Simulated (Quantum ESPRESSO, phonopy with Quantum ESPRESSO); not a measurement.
# LiBr (Fm-3m): a volume series of phonon spectra, part 5 of 8

Wanted: mode Grüneisen parameters of LiBr and a free-energy fit over volumes.

Experimental results on record:
- volume expansion coefficient 149.4 1e-6/K and heat capacity C_P per formula unit 48.9 J/mol/K near room temperature (given in “High-Throughput Prediction of Finite-Temperature Properties using the Quasi-Harmonic Approximation”, 2016, arXiv:1603.06924)
- volume expansion coefficient 146.7 1e-6/K near room temperature (given in “Descriptors for thermal expansion in solids”, 2017, arXiv:1701.03966)

Quantum ESPRESSO 7.5; DFT LDA, scalar-relativistic, plane waves, GBRV ultrasoft pseudopotentials.

So far. Step 4 (Ground state at this cell): On a basis chosen for the relaxed cell the pressure is -0.0060 GPa, small enough for phonons. Step 5 (Born charges and dielectric tensor): The Born charges sum to zero within 0.0062 e; the rest is removed before use. Acoustic frequencies in this log differ from zero by the error of the sum rule, which ph.x does not impose.

## (6) A displaced supercell

System of this step: LiBr. It takes space group Imm2 (No. 44, orthorhombic). Conventional cell: a = 7.510 Å, b = 10.620 Å, c = 7.510 Å, α = 90.00°, β = 90.00°, γ = 90.00°. Li has 6 Br at 2.66 Å nearest. Nearest to Li lie 6 Br at 2.66 Å. Nearest to Li lie 6 Br at 2.66 to 2.67 Å. Li has 6 Br at 2.64 to 2.66 Å nearest. Nearest to Br lie 6 Li at 2.64 to 2.67 Å. Br has 6 Li at 2.66 Å nearest. Farther neighbours and most contacts between anions are not listed.

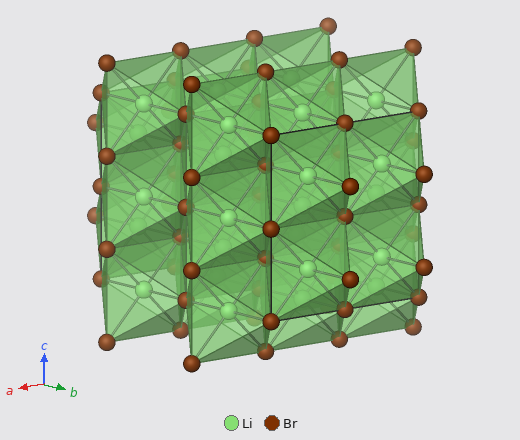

The cell of this step (lithium green, bromine brown). Some periodic images of atoms are drawn too.

File disp-00002.in:

```
 &control
    calculation='scf',
    prefix='x',
    outdir='./tmp',
    pseudo_dir='./pseudo',
    tprnfor=.true.,
    disk_io='none',
 /
 &system
    ibrav=0,
    nat=16,
    ntyp=2,
    ecutwfc=45.0,
    ecutrho=270.0,
    occupations='fixed',
    nbnd=42,
 /
 &electrons
    conv_thr=1.0d-11,
    mixing_beta=0.7,
    electron_maxstep=100,
 /
ATOMIC_SPECIES
 Li      6.9400  Li.upf
 Br     79.9040  Br.upf
CELL_PARAMETERS angstrom
     0.000000000    5.310093460    5.310093460
     5.310093460    0.000000000    5.310093460
     5.310093460    5.310093460    0.000000000
ATOMIC_POSITIONS crystal
 Li     0.000000000   0.000000000   0.000000000
 Li     0.500000000   0.000000000   0.000000000
 Li     0.000000000   0.500000000   0.000000000
 Li     0.500000000   0.500000000   0.000000000
 Li     0.000000000   0.000000000   0.500000000
 Li     0.500000000   0.000000000   0.500000000
 Li     0.000000000   0.500000000   0.500000000
 Li     0.500000000   0.500000000   0.500000000
 Br     0.252663256   0.250000000   0.250000000
 Br     0.750000000   0.250000000   0.250000000
 Br     0.250000000   0.750000000   0.250000000
 Br     0.750000000   0.750000000   0.250000000
 Br     0.250000000   0.250000000   0.750000000
 Br     0.750000000   0.250000000   0.750000000
 Br     0.250000000   0.750000000   0.750000000
 Br     0.750000000   0.750000000   0.750000000
K_POINTS automatic
 3 3 3 0 0 0
```

Started as:

```console
> OMP_NUM_THREADS=1 mpirun -n 4 pw.x -nk 4 -in disp-00002.in > disp-00002.out
```

The log of the run:

```text
[banner, memory and clock lines left out]
Program PWSCF v.7.5

     Message from routine setup:
     using ibrav=0 with symmetry is DISCOURAGED, use correct ibrav instead

     G-vector sticks info

     bravais-lattice index     =            0
     lattice parameter (alat)  =      14.1911  a.u.
     unit-cell volume          =    2020.8454 (a.u.)^3
     number of atoms/cell      =           16
     number of atomic types    =            2
     number of electrons       =        80.00
     number of Kohn-Sham states=           42
     kinetic-energy cutoff     =      45.0000  Ry
     charge density cutoff     =     270.0000  Ry
     scf convergence threshold =      1.0E-11
     mixing beta               =       0.7000
     number of iterations used =            8  plain     mixing
     Exchange-correlation=  SLA  PZ   NOGX NOGC
                           (   1   1   0   0   0   0   0)

     celldm(1)=  14.191099  celldm(2)=   0.000000  celldm(3)=   0.000000
     celldm(4)=   0.000000  celldm(5)=   0.000000  celldm(6)=   0.000000

     crystal axes: (cart. coord. in units of alat)
               a(1) = (   0.000000   0.707107   0.707107 )
               a(2) = (   0.707107   0.000000   0.707107 )
               a(3) = (   0.707107   0.707107   0.000000 )

     reciprocal axes: (cart. coord. in units 2 pi/alat)
               b(1) = ( -0.707107  0.707107  0.707107 )
               b(2) = (  0.707107 -0.707107  0.707107 )
               b(3) = (  0.707107  0.707107 -0.707107 )

     PseudoPot. # 1 for Li read from file:
     ./pseudo/Li.upf
     Pseudo is Ultrasoft, Zval =  3.0
     Using radial grid of  751 points,  5 beta functions with:
                l(1) =   0
                l(2) =   0
                l(3) =   0
                l(4) =   1
                l(5) =   1
     Q(r) pseudized with 10 coefficients,  rinner =    1.150   1.150   1.150

     PseudoPot. # 2 for Br read from file:
     ./pseudo/Br.upf
     Pseudo is Ultrasoft + core correction, Zval =  7.0
     Using radial grid of  879 points,  6 beta functions with:
                l(1) =   0
                l(2) =   0
                l(3) =   1
                l(4) =   1
                l(5) =   2
                l(6) =   2
     Q(r) pseudized with  8 coefficients,  rinner =    1.100   1.100   1.100
                                                       1.100   1.100

     atomic species   valence    mass     pseudopotential
     Li                3.00     6.94000     Li( 1.00)
     Br                7.00    79.90400     Br( 1.00)

      4 Sym. Ops. (no inversion) found ( 2 have fractional translation)

   Cartesian axes

     site n.     atom                  positions (alat units)
         1        Li     tau(   1) = (   0.0000000   0.0000000   0.0000000  )
         2        Li     tau(   2) = (   0.0000000   0.3535534   0.3535534  )
         3        Li     tau(   3) = (   0.3535534   0.0000000   0.3535534  )
         4        Li     tau(   4) = (   0.3535534   0.3535534   0.7071068  )
         5        Li     tau(   5) = (   0.3535534   0.3535534   0.0000000  )
         6        Li     tau(   6) = (   0.3535534   0.7071068   0.3535534  )
         7        Li     tau(   7) = (   0.7071068   0.3535534   0.3535534  )
         8        Li     tau(   8) = (   0.7071068   0.7071068   0.7071068  )
         9        Br     tau(   9) = (   0.3535534   0.3554366   0.3554366  )
        10        Br     tau(  10) = (   0.3535534   0.7071068   0.7071068  )
        11        Br     tau(  11) = (   0.7071068   0.3535534   0.7071068  )
        12        Br     tau(  12) = (   0.7071068   0.7071068   1.0606602  )
        13        Br     tau(  13) = (   0.7071068   0.7071068   0.3535534  )
        14        Br     tau(  14) = (   0.7071068   1.0606602   0.7071068  )
        15        Br     tau(  15) = (   1.0606602   0.7071068   0.7071068  )
        16        Br     tau(  16) = (   1.0606602   1.0606602   1.0606602  )

     number of k points=     8
                       cart. coord. in units 2pi/alat
        k(    1) = (   0.0000000   0.0000000   0.0000000), wk =   0.0740741
        k(    2) = (   0.2357023   0.2357023  -0.2357023), wk =   0.2962963
        k(    3) = (   0.4714045   0.0000000  -0.0000000), wk =   0.1481481
        k(    4) = (  -0.0000000  -0.4714045   0.4714045), wk =   0.1481481
        k(    5) = (   0.2357023   0.2357023   0.2357023), wk =   0.2962963
        k(    6) = (   0.0000000   0.4714045  -0.0000000), wk =   0.2962963
        k(    7) = (  -0.4714045   0.0000000  -0.4714045), wk =   0.5925926
        k(    8) = (   0.0000000   0.4714045   0.4714045), wk =   0.1481481

     Dense  grid:   150997 G-vectors     FFT dimensions: (  80,  80,  80)

     Smooth grid:    82675 G-vectors     FFT dimensions: (  64,  64,  64)

     Initial potential from superposition of free atoms

     starting charge      76.3938, renormalised to      80.0000
     Starting wfcs are   72 randomized atomic wfcs

     per-process dynamical memory:   154.8 Mb

     Self-consistent Calculation

     iteration #  1     ecut=    45.00 Ry     beta= 0.70
     Davidson diagonalization with overlap
     ethr =  1.00E-02,  avg # of iterations =  2.1

     Threshold (ethr) on eigenvalues was too large:
     Diagonalizing with lowered threshold

     Davidson diagonalization with overlap
     ethr =  1.75E-04,  avg # of iterations =  4.4

     total energy              =    -488.69191163 Ry
     estimated scf accuracy    <       0.14799882 Ry

     iteration #  2     ecut=    45.00 Ry     beta= 0.70
     Davidson diagonalization with overlap
     ethr =  1.85E-04,  avg # of iterations =  2.0

     total energy              =    -488.70207902 Ry
     estimated scf accuracy    <       0.00570548 Ry

     iteration #  3     ecut=    45.00 Ry     beta= 0.70
     Davidson diagonalization with overlap
     ethr =  7.13E-06,  avg # of iterations =  7.6

     total energy              =    -488.70432183 Ry
     estimated scf accuracy    <       0.00011987 Ry

     iteration #  4     ecut=    45.00 Ry     beta= 0.70
     Davidson diagonalization with overlap
     ethr =  1.50E-07,  avg # of iterations =  4.8

     total energy              =    -488.70441120 Ry
     estimated scf accuracy    <       0.00000551 Ry

     iteration #  5     ecut=    45.00 Ry     beta= 0.70
     Davidson diagonalization with overlap
     ethr =  6.88E-09,  avg # of iterations =  5.5

     total energy              =    -488.70441595 Ry
     estimated scf accuracy    <       0.00000027 Ry

     iteration #  6     ecut=    45.00 Ry     beta= 0.70
     Davidson diagonalization with overlap
     ethr =  3.42E-10,  avg # of iterations =  5.2

     total energy              =    -488.70441617 Ry
     estimated scf accuracy    <       0.00000009 Ry

     iteration #  7     ecut=    45.00 Ry     beta= 0.70
     Davidson diagonalization with overlap
     ethr =  1.15E-10,  avg # of iterations =  2.1

     total energy              =    -488.70441619 Ry
     estimated scf accuracy    <          1.7E-09 Ry

     iteration #  8     ecut=    45.00 Ry     beta= 0.70
     Davidson diagonalization with overlap
     ethr =  2.10E-12,  avg # of iterations =  6.5

     total energy              =    -488.70441620 Ry
     estimated scf accuracy    <          7.2E-10 Ry

     iteration #  9     ecut=    45.00 Ry     beta= 0.70
     Davidson diagonalization with overlap
     ethr =  9.00E-13,  avg # of iterations =  4.0

     total energy              =    -488.70441620 Ry
     estimated scf accuracy    <          2.1E-11 Ry

     iteration # 10     ecut=    45.00 Ry     beta= 0.70
     Davidson diagonalization with overlap
     ethr =  1.00E-13,  avg # of iterations =  3.8

     End of self-consistent calculation

          k = 0.0000 0.0000 0.0000 ( 10369 PWs)   bands (ev):

   -40.4648 -40.4639 -40.4579 -40.4572 -40.4571 -40.4564 -40.4501 -40.4495
   -11.1680 -10.5563 -10.5562 -10.5562 -10.5561 -10.2941 -10.2941 -10.2941
    -0.7547  -0.7547  -0.7547  -0.6904  -0.6904  -0.6904  -0.6904   1.3285
     1.3285   1.3286   1.3286   1.3287   1.3288   2.4046   2.4046   2.4047
     2.4047   2.4047   2.4047   2.4047   2.4049   2.7185   2.7186   2.7186
     7.8647   8.1210

          k = 0.2357 0.2357-0.2357 ( 10321 PWs)   bands (ev):

   -40.4646 -40.4641 -40.4577 -40.4573 -40.4570 -40.4566 -40.4500 -40.4497
   -11.0292 -10.7249 -10.4962 -10.4949 -10.4935 -10.3655 -10.3641 -10.3626
    -0.4565  -0.4544  -0.4525  -0.4209  -0.4191  -0.4170  -0.0132   1.0052
     1.0114   1.0174   1.5547   1.5559   1.5564   1.5610   1.5668   1.5729
     1.6024   2.0862   2.0863   2.0864   2.4752   2.4753   2.6316   2.6317
     8.4557   8.6289

          k = 0.4714 0.0000-0.0000 ( 10294 PWs)   bands (ev):

   -40.4647 -40.4639 -40.4579 -40.4572 -40.4571 -40.4564 -40.4502 -40.4495
   -10.9803 -10.5582 -10.5549 -10.5549 -10.5521 -10.5477 -10.3003 -10.3002
    -0.3521  -0.3519  -0.2139  -0.2103  -0.2103  -0.2066   0.0281   0.6514
     0.6515   1.3417   1.3423   1.3760   1.3842   1.3845   1.3935   1.6282
     1.6284   1.6980   2.3147   2.3151   2.3710   2.3759   2.3761   2.3809
     9.2143   9.3216

          k =-0.0000-0.4714 0.4714 ( 10293 PWs)   bands (ev):

   -40.4645 -40.4641 -40.4577 -40.4573 -40.4570 -40.4566 -40.4501 -40.4497
[...]
9.3228   9.3895

          k = 0.2357 0.2357 0.2357 ( 10321 PWs)   bands (ev):

[...]
8.4558   8.6290

          k = 0.0000 0.4714-0.0000 ( 10294 PWs)   bands (ev):

[...]
9.2199   9.3215

          k =-0.4714 0.0000-0.4714 ( 10293 PWs)   bands (ev):

[...]
-0.1793  -0.1793  -0.0206  -0.0173   0.0372   0.1986   0.4178   0.4185
     0.5583   0.5584   0.8213   0.9921   0.9991   1.7021   1.7023   1.8111
     1.8914   1.9076   1.9105   2.0121   2.0144   2.0546   2.0608   2.6641
     9.3229   9.3896

          k = 0.0000 0.4714 0.4714 ( 10293 PWs)   bands (ev):

   -40.4647 -40.4639 -40.4577 -40.4573 -40.4570 -40.4566 -40.4502 -40.4495
   -10.8303 -10.7226 -10.7225 -10.4925 -10.4925 -10.3705 -10.3689 -10.3671
    -0.1793  -0.1792  -0.0190  -0.0189   0.0372   0.1985   0.4181   0.4182
     0.5584   0.5584   0.8213   0.9956   0.9957   1.7020   1.7023   1.8112
     1.8911   1.9090   1.9094   2.0132   2.0134   2.0575   2.0577   2.6640
     9.3228   9.3896

     highest occupied, lowest unoccupied level (ev):     2.7186    7.8647

!    total energy              =    -488.70441620 Ry
     estimated scf accuracy    <          2.2E-12 Ry

     The total energy is the sum of the following terms:
     one-electron contribution =     -56.00736216 Ry
     hartree contribution      =      48.99931843 Ry
     xc contribution           =    -233.20559859 Ry
     ewald contribution        =    -248.49077387 Ry

     convergence has been achieved in  10 iterations

     Forces acting on atoms (cartesian axes, Ry/au):

     atom    1 type  1   force =     0.00000099   -0.00000033   -0.00000033
     atom    2 type  1   force =     0.00000148    0.00000694    0.00000694
     atom    3 type  1   force =    -0.00000000    0.00022233    0.00000723
     atom    4 type  1   force =    -0.00000000    0.00000646    0.00025227
     atom    5 type  1   force =     0.00000000    0.00000723    0.00022233
     atom    6 type  1   force =     0.00000000    0.00025227    0.00000646
     atom    7 type  1   force =    -0.00000148    0.00000694    0.00000694
     atom    8 type  1   force =    -0.00000099   -0.00000033   -0.00000033
     atom    9 type  2   force =     0.00000000   -0.00152696   -0.00152696
     atom   10 type  2   force =     0.00000000    0.00055979    0.00055979
     atom   11 type  2   force =     0.00030395   -0.00001550    0.00025558
     atom   12 type  2   force =    -0.00030395    0.00025558   -0.00001550
     atom   13 type  2   force =     0.00030395    0.00025558   -0.00001550
     atom   14 type  2   force =    -0.00030395   -0.00001550    0.00025558
     atom   15 type  2   force =     0.00000000   -0.00004827   -0.00004827
     atom   16 type  2   force =    -0.00000000    0.00003375    0.00003375

     Total force =     0.002481     Total SCF correction =     0.000004
     Message from routine punch:
     Nothing written, as per user request (disk_io='none')
```

It took 28 s on 4 MPI ranks of Arm Neoverse V2, shared host.

This step gave:

* gap on the k-mesh: 5.146 eV

At this level the gap is 5.15 eV on the k-mesh of the self-consistent run, which can miss the band edges.

## (7) Forces on a displaced cell

One atom (for the harmonic constants) or a pair of atoms (for the cubic ones) is moved by a few hundredths of an ångström; the forces on all atoms give a column of force constants. The threshold is tight because the forces are small.

disp-00001.in, as its differences from disp-00002.in of step 6:

```diff
@@ -30,3 +30,3 @@
 ATOMIC_POSITIONS crystal
- Li     0.000000000   0.000000000   0.000000000
+ Li     0.002663256   0.000000000   0.000000000
  Li     0.500000000   0.000000000   0.000000000
@@ -38,3 +38,3 @@
  Li     0.500000000   0.500000000   0.500000000
- Br     0.252663256   0.250000000   0.250000000
+ Br     0.250000000   0.250000000   0.250000000
  Br     0.750000000   0.250000000   0.250000000
```

Started as:

```console
> OMP_NUM_THREADS=1 mpirun -n 4 pw.x -nk 4 -in disp-00001.in > disp-00001.out
```

The log of the run:

```text
[banner, memory and clock lines left out]
Program PWSCF v.7.5

     Message from routine setup:
     using ibrav=0 with symmetry is DISCOURAGED, use correct ibrav instead

     G-vector sticks info

     bravais-lattice index     =            0
     lattice parameter (alat)  =      14.1911  a.u.
     unit-cell volume          =    2020.8454 (a.u.)^3
     number of atoms/cell      =           16
     number of atomic types    =            2
     number of electrons       =        80.00
[...]
atom    1 type  1   force =     0.00000000   -0.00083165   -0.00083165
     atom    2 type  1   force =     0.00000000    0.00023933    0.00023933
     atom    3 type  1   force =     0.00021955   -0.00000621    0.00001975
[...]
atom   15 type  2   force =     0.00000411    0.00000710    0.00000710
     atom   16 type  2   force =     0.00000006   -0.00000025   -0.00000025

     Total force =     0.001462     Total SCF correction =     0.000002
     Message from routine punch:
     Nothing written, as per user request (disk_io='none')
[key lines of the parts left out:]
!    total energy              =    -488.70441468 Ry
convergence has been achieved in  10 iterations
```

The job ended after 28 s (4 MPI ranks; 1.8 min of CPU time).

## (8) Lattice dynamics at this volume, V/V0 1

This step: DFT LDA, scalar-relativistic, plane waves, GBRV ultrasoft pseudopotentials (phonopy with Quantum ESPRESSO 4.10.0 / 7.5).

Elapsed: 28 s, on 8 threads.

Numbers from this step:

- point group: m-3m
- highest frequency: 374.9 cm⁻¹
- Debye temperature from the second moment: 353 K
- lowest frequency on the path: 0 cm⁻¹
- zero-point energy: 0.06246 eV/cell
- Γ frequencies: 0, 0, 0, 197.1, 197.1, 197.1 cm⁻¹ (negative: imaginary)

Phonopy, LO-TO term from ph.x's tensors. Phonon branches along the path, in cm⁻¹:

| point | branch 1 | branch 2 | branch 3 | branch 4 | branch 5 | branch 6 |
| --- | --- | --- | --- | --- | --- | --- |
| Γ | 0 | 0 | 0 | 197 | 197 | 347 |
| X | 78 | 78 | 115 | 206 | 206 | 223 |
| U | 78 | 105 | 106 | 201 | 237 | 259 |
| jump to K | 78 | 105 | 106 | 201 | 237 | 259 |
| Γ | 0 | 0 | 0 | 197 | 197 | 347 |
| L | 77 | 77 | 131 | 216 | 216 | 375 |
| W | 96 | 99 | 99 | 231 | 233 | 233 |
| X | 78 | 78 | 115 | 206 | 206 | 223 |

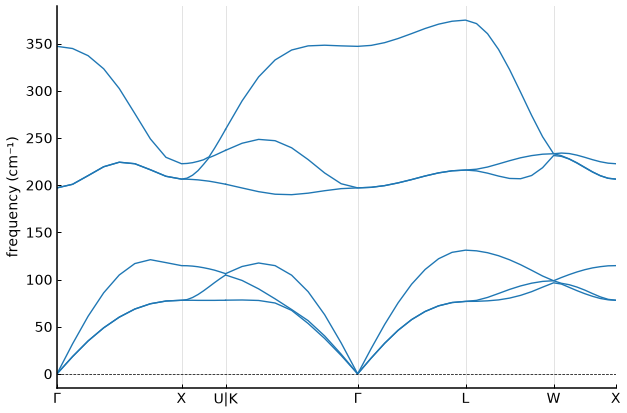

Phonon branches along the path.

Harmonic. Thermo, by row:

| T (K) | F_vib (meV/atom) | S (J/mol-atom/K) | C_V (J/mol-atom/K) |
| --- | --- | --- | --- |
| 0 | 31.23 | 0 | 0 |
| 50 | 30.56 | 4.328 | 8.208 |
| 100 | 26.15 | 12.61 | 15.81 |
| 150 | 17.68 | 19.85 | 19.69 |
| 200 | 5.8 | 25.81 | 21.64 |
| 250 | -8.9 | 30.77 | 22.71 |
| 300 | -25.96 | 34.97 | 23.34 |
| 350 | -45.04 | 38.6 | 23.74 |
| 400 | -65.89 | 41.79 | 24.01 |
| 450 | -88.29 | 44.63 | 24.2 |
| 500 | -112.1 | 47.19 | 24.34 |
| 550 | -137.2 | 49.51 | 24.44 |
| 600 | -163.4 | 51.64 | 24.52 |
| 650 | -190.7 | 53.6 | 24.58 |
| 700 | -218.9 | 55.43 | 24.63 |
| 750 | -248.1 | 57.13 | 24.67 |
| 800 | -278.1 | 58.72 | 24.7 |
| 850 | -308.9 | 60.22 | 24.73 |
| 900 | -340.5 | 61.63 | 24.75 |
| 950 | -372.8 | 62.97 | 24.77 |
| 1000 | -405.8 | 64.24 | 24.79 |

The modes has structure finer than the step of the table below, so its rows give means over 20 cm⁻¹, whole bins alone (the curve runs from -10 to 396 cm⁻¹). Peaks (cm⁻¹: height): Br 79.3: 0.087, 115.1: 0.0566; Li 207.0: 0.0597, 347.4: 0.0148.

Phonopy on the run's constants, 19x19x19 mesh, Gaussian sigma 2.9 cm⁻¹. The modes by wavenumber; means over each step; values in 1/cm⁻¹/cell:

| wavenumber (cm⁻¹) | Br | Li |
| --- | --- | --- |
| 0 | 3.5e-5 | 5.2e-7 |
| 20 | 9.2e-4 | 7.1e-5 |
| 40 | 0.00437 | 2.6e-4 |
| 60 | 0.0174 | 6.4e-4 |
| 80 | 0.0622 | 0.00185 |
| 100 | 0.0263 | 8.5e-4 |
| 120 | 0.0336 | 7.5e-4 |
| 140 | 7.5e-4 | 3.4e-6 |
| 160 | 0 | 0 |
| 180 | 1.1e-5 | 9.1e-4 |
| 200 | 0.00125 | 0.0379 |
| 220 | 0.00165 | 0.0409 |
| 240 | 8.5e-4 | 0.0206 |
| 260 | 7.8e-5 | 0.00496 |
| 280 | 4.5e-5 | 0.00572 |
| 300 | 4.7e-5 | 0.00699 |
| 320 | 8.3e-5 | 0.00831 |
| 340 | 2.7e-4 | 0.0118 |
| 360 | 1.2e-4 | 0.00690 |
| 380 | 2.2e-6 | 6.1e-4 |

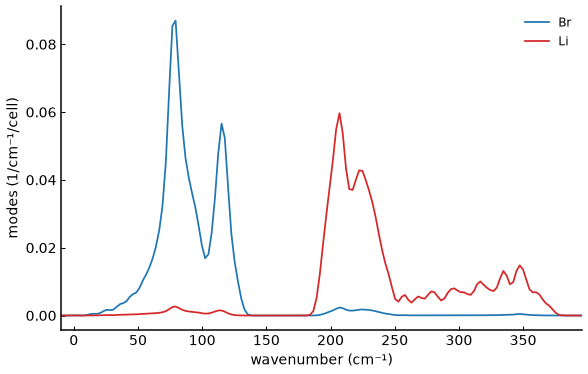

Modes, plotted against wavenumber.

No LO-TO term. Modes at Γ, with each element's share of the kinetic energy:

| mode | frequency (cm⁻¹) | symmetry | Li % | Br % |
| --- | --- | --- | --- | --- |
| 1 | 0.0 | T1u | 8 | 92 |
| 2 | 0.0 | T1u | 8 | 92 |
| 3 | 0.0 | T1u | 8 | 92 |
| 4 | 197.1 | T1u | 92 | 8 |
| 5 | 197.1 | T1u | 92 | 8 |
| 6 | 197.1 | T1u | 92 | 8 |

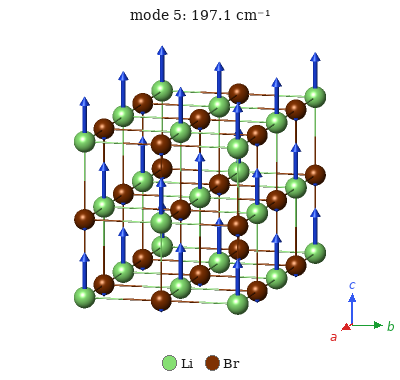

Displacement patterns of mode 5 at Γ; arrows are exaggerated. 2×1×1 conventional cells are drawn. Some periodic images of atoms are drawn too.

No mode is imaginary beyond numerical noise along the path.

The time given is that of the 2 pw.x runs on displaced cells behind this step.

[end of part 5 of 8]

[Logs are printed without paths, hosts, clocks, repeated set-up lines and the standing remarks that a program may print on its own settings, such as how far it seeks lower states.]

[Hosts, paths, dates, database ids (printed as entryN), source tags and the programs' standing remarks are cut or masked in the printed files.]

[A step with changed settings may run another functional than the one named; its input shows which.]

[Of the runs on displaced cells, only some may be shown.]
